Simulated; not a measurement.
# Structure of NaGaSi₂O₆

NaGaSi₂O₆ (space group C2/c, No. 15), with a = 9.599 Å, b = 8.718 Å, c = 5.289 Å and β = 107.7°. This is the relaxed structure, by PBEsol.

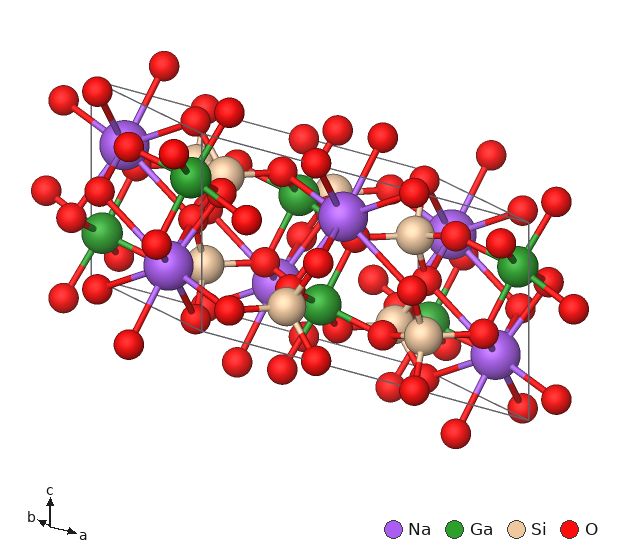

The frame is the conventional cell. Atoms beyond the cell are drawn where they complete the neighbours of those inside.

Each Na has eight O neighbours, six at 2.38–2.43 Å and two at 2.78 Å. Each Ga has six O neighbours, four at 1.92–1.99 Å and two at 2.07 Å, at the corners of a distorted octahedron. Each Si has four O neighbours, 1.60–1.66 Å away, at the corners of a tetrahedron. The GaO₆ octahedra share edges with one another. The SiO₄ tetrahedra share corners with one another. The bonds link all atoms into one three-dimensional net.

With 4 formula units in a cell of 421.6 Å³ the density is 3.86 g/cm³. The run says nothing on whether this crystal structure is the stable one.

Cost of the run (cell relaxation, PBEsol, NaGaSi2O6, 20 atoms, k-mesh 5×5×6, cutoff 420 eV): 2.5 min of wall time on 4 threads of Arm Neoverse V1, shared host.
